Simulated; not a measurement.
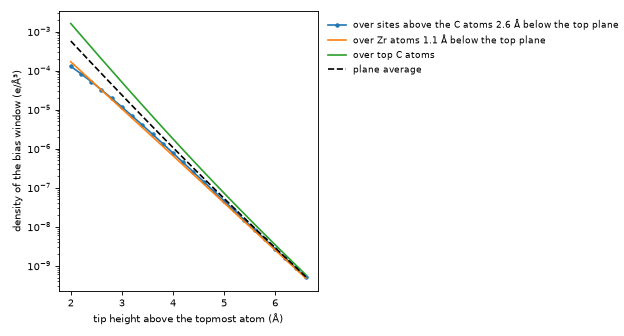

Approach curves over ZrNbC2(001) (R-3m bulk, the cell from a database of computed structures, not from a measurement, 12 atomic planes (those closer than 0.6 Å count as one), 14 Å, C-terminated) at a sample bias of +1.00 V.

Images follow the Tersoff–Hamann model: the current is the local density of the sample's states between the Fermi level and the bias, at the tip's centre. Bias windows are sharp sums over the levels of the k mesh.

Level of theory: DFT PBE, scalar-relativistic, plane waves, PAW. Cutoff 420 eV, 18 × 18 k-points, Gaussian smearing 0.1 eV, dipole correction. The slab is a cut without reconstruction beyond its cell, at the source's lattice constants, with its lower half held fixed and the rest relaxed. No spin polarisation; a magnetic state wasn't tried and may lie lower. The run couldn't confirm all of its levels under its output density. The run warns that the functional's potential is rough in the thin density of the vacuum, where the tip is; weak contrasts and barriers may feel it.

The calculation's input:

```yaml
crystal:
  lattice:
    - [3.25022492, 0.0, 0.0]
    - [-1.62511246, 2.81477735, 0.0]
    - [0.0, 0.0, 34.6912911703]
  atoms:
    - { symbol: Nb, position: [0.3333333333, 0.6666666665, 0.2882567833] }
    - { symbol: C, position: [0.0, 0.0, 0.3250602853] }
    - { symbol: Zr, position: [0.6666666667, 0.3333333333, 0.3649717757] }
    - { symbol: C, position: [0.3333333333, 0.6666666665, 0.4048832566] }
    - { symbol: Nb, position: [0.0, 0.0, 0.4416867586] }
    - { symbol: C, position: [0.6666666667, 0.3333333333, 0.4784902701] }
    - { symbol: Zr, position: [0.3333333333, 0.6666666665, 0.51867441] }
    - { symbol: C, position: [0.0, 0.0, 0.5583918225] }
    - { symbol: Nb, position: [0.6666666667, 0.3333333333, 0.5956856926] }
    - { symbol: C, position: [0.3333333333, 0.6666666665, 0.6306468594] }
    - { symbol: Zr, position: [0.0, 0.0, 0.6729555979] }
    - { symbol: C, position: [0.6666666667, 0.3333333333, 0.7058208393] }
basis:
  ecutwfc: 420.0
  fft_grid_basis: typed
kpoints:
  mp_grid: { grid: [18, 18, 1] }
hamiltonian:
  xc: pbe
  pseudopotentials: { kind: paw }
scf:
  occupations: { method: gaussian, width: 0.1 }
output:
  forces: true
  eigenvalues: true
  band_densities:
    - { e_range: [-2.0, -1.0] }
    - { e_range: [-1.0, -0.5] }
    - { e_range: [-0.5, -0.25] }
    - { e_range: [-0.25, 0.0] }
    - { e_range: [0.0, 0.25] }
    - { e_range: [0.25, 0.5] }
    - { e_range: [0.5, 1.0] }
    - { e_range: [1.0, 1.5] }
  band_residual_tolerance: 1.0e-05
  write_potential: true
  elf: true
  write_density: true
  volumetric_format: npy
efield:
  axis: 3
  dipole_correction: true
  ramp_width: 0.04
checkpoint:
  read: start.run
  write: ck
  compress: false
  write_wavefunctions: false
  write_every: 100000
```

Command:

```sh
dft run input.yaml --threads 1 --pin off --max-ram 2211MiB --backend cpu --events-out ev --progress --plain --runs-dir out
```

Cost without the relaxation before it: 3.9 min on 1 thread of Arm Neoverse N1, with other jobs on the host, peak memory 0.81 GiB.

Question: Estimate the decay constant and the apparent barrier, and compare with the vacuum level, which the run puts 6.97 eV above zero bias.

Answer: Near 4 Å the plane average falls as exp(−3.05 z/Å), a factor of 21 per ångström, which gives an apparent barrier of 8.9 eV (0.952 eV Å² times the slope squared). The upper edge of the window lies 5.97 eV under the vacuum level. The apparent barrier is well above 5.97 eV. At 4 Å the 0.50 eV of states nearest the upper edge carry 71 % of the density. The value exceeds even the 6.97 eV between the vacuum level and the deepest states of the window, so their depth alone doesn't explain it. States away from the zone centre decay faster, since their momentum along the surface adds to the barrier, and that may account for the rest.
